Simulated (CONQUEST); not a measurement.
# Energy of ZnO along an even scaling of the cell

System: ZnO (P6₃mc, 8 atoms in the cell).
Method: Kohn-Sham DFT of a periodic cell, PBEsol, PseudoDojo NC PBEsol, no spin polarisation (CONQUEST 1.3).

The 7 runs differ only in the geometry, by an even scaling of the cell at fixed fractional positions. The structure derives from an entry of the Crystallography Open Database.

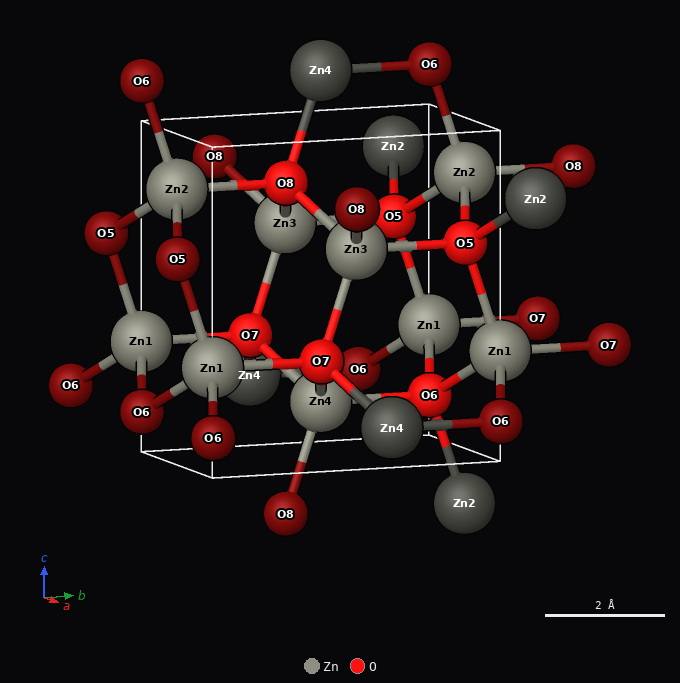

Figure 1. The structure of run 4 (ball-and-stick view of the cell of the calculation, seen slightly off an axis; neighbours outside the cell are drawn fainter; atoms are numbered from 1 in the order of the input). An atom can appear more than once, as a periodic image.

### Input of run 4
```
IO.Title ZnO
IO.Coordinates coords.dat
IO.FractionalAtomicCoords T
IO.Iprint 2
IO.Iprint_init 1
General.NumberOfSpecies 2
General.PseudopotentialType hamann
AtomMove.TypeOfRun static
AtomMove.FullStress T
Grid.PointsAlongX 36
Grid.PointsAlongY 60
Grid.PointsAlongZ 60
DM.SolutionMethod diagon
Diag.MPMesh T
Diag.GammaCentred T
Diag.MPMeshX 8
Diag.MPMeshY 5
Diag.MPMeshZ 5
Diag.kT 0.00183747
minE.SCTolerance 1e-6
SC.MaxIters 100
IO.AtomChargeOutput T
%block ChemicalSpeciesLabel
1 65.390 Zn
2 16.000 O
%endblock
```

Command:
```bash
OMP_NUM_THREADS=1 Conquest
```

Lattice vectors (Å) and fractional positions of run 4:
```
   3.249308    0.000000    0.000000
   0.000000    5.205709    0.000000
   0.000000    0.000000    5.627967
Zn  0.000000  0.000000  0.333333
Zn  0.500000  0.000000  0.833333
Zn  0.000000  0.500000  0.666667
Zn  0.500000  0.500000  0.166667
O   0.000000  0.879010  0.666667
O   0.500000  0.879010  0.166667
O   0.000000  0.379010  0.333333
O   0.500000  0.379010  0.833333
```

Run 3 has the same physical settings and fractional positions; its lattice vectors (Å) are:
```
   3.227500    0.000000    0.000000
   0.000000    5.170770    0.000000
   0.000000    0.000000    5.590194
```

### Results, with one run withheld

```tsv
run	volume per atom (Å³)	free energy per atom, from the lowest run given (meV)	pressure (GPa)	gap on the mesh (eV)
1	11.186	32.98	12.38	0.90
2	11.424	17.30	8.82	0.86
3	11.662	?	?	?
4	11.900	1.12	2.29	0.79
5	12.138	0.00	−0.62	0.76
6	12.376	2.78	−3.02	0.73
7	12.614	8.66	−4.96	0.69
```

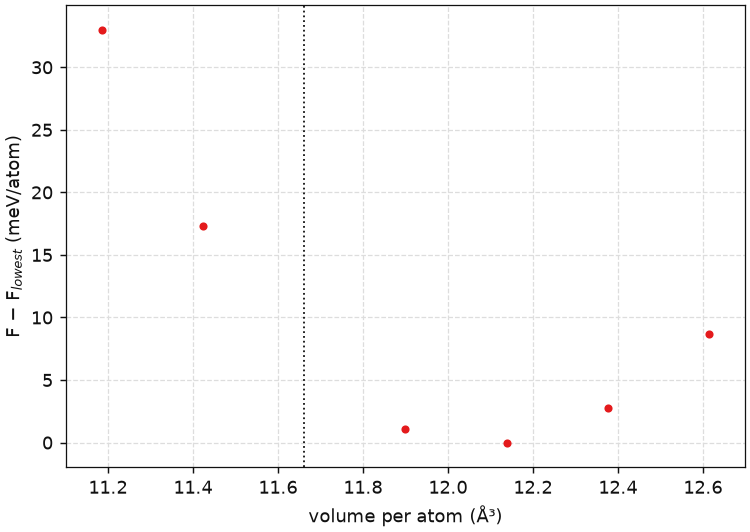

Figure 2. Free energy per atom of the runs given; the dotted line marks run 3.

Fit the runs given and predict run 3.

A cubic polynomial in V^(−2/3) (the Birch–Murnaghan form), fitted to the 6 runs given, misses them by at most 0.14 meV per atom. With x = V^(−2/3) − 0.19162 Å⁻², it reads F = 0.95853 + 1144.5 x + 3.2118e+05 x² + 6.249e+05 x³ (meV per atom). At run 3 it gives 6.80 meV per atom, and the run itself gives 6.72. The slope of the fit gives a pressure −dF/dV of 5.31 GPa there, and the run prints 5.40 GPa. The two needn't agree exactly: the fit is approximate, and the printed stress is taken on a finite basis. The fit has its minimum at 12.091 Å³ per atom, where V d²F/dV² gives 135 GPa. Cell shape and fractional positions are held, so this is the stiffness under even scaling; the relaxed bulk modulus wasn't computed. The gap on the mesh goes, without turning, from 0.90 eV in run 1 to 0.69 eV in run 7; run 3 has 0.83 eV. These are gaps of this functional on this mesh, which can miss the band edges; they aren't the measured gap.

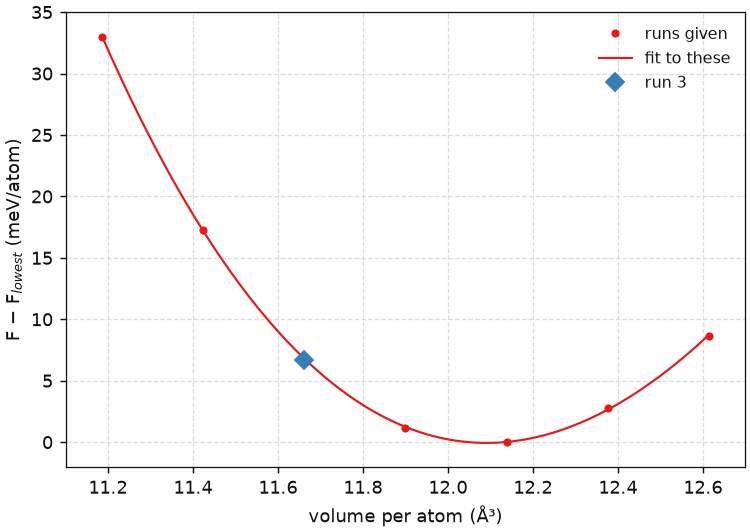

Figure 3. The fit and the withheld run.

### Some lines of the output (run 3)
```
[...]
          DFT Total Energy                 :      -901.524986841822852 Ha
          Free Energy (E-TS)               :      -901.628947991219889 Ha
          DFT Total Energy                 :      -901.627118520105910 Ha
          Free Energy (E-TS)               :      -901.627652935704305 Ha
          DFT Total Energy                 :      -901.627553557289048 Ha
          Free Energy (E-TS)               :      -901.627617443626946 Ha
          DFT Total Energy                 :      -901.627616190696017 Ha
          Free Energy (E-TS)               :      -901.627617175513592 Ha
          DFT Total Energy                 :      -901.627616845601551 Ha
          Free Energy (E-TS)               :      -901.627617087520662 Ha
          DFT Total Energy                 :      -901.627616963386231 Ha
      | Free Energy as E-TS      =      -901.627617087520662 Ha
      |* DFT total energy        =      -901.627616963386231 Ha
    force: Average pressure:      5.40258873 GPa
```

Notes: With a small basis of atomic orbitals these values can differ much from converged plane-wave results.

Timing: 7 timed runs behind this (PBEsol equation of state) needed 2.3 to 2.7 min of wall time each (median 2.5 min), on one thread of AMD EPYC 7R43 (Zen 3). The hosts were shared with other jobs.
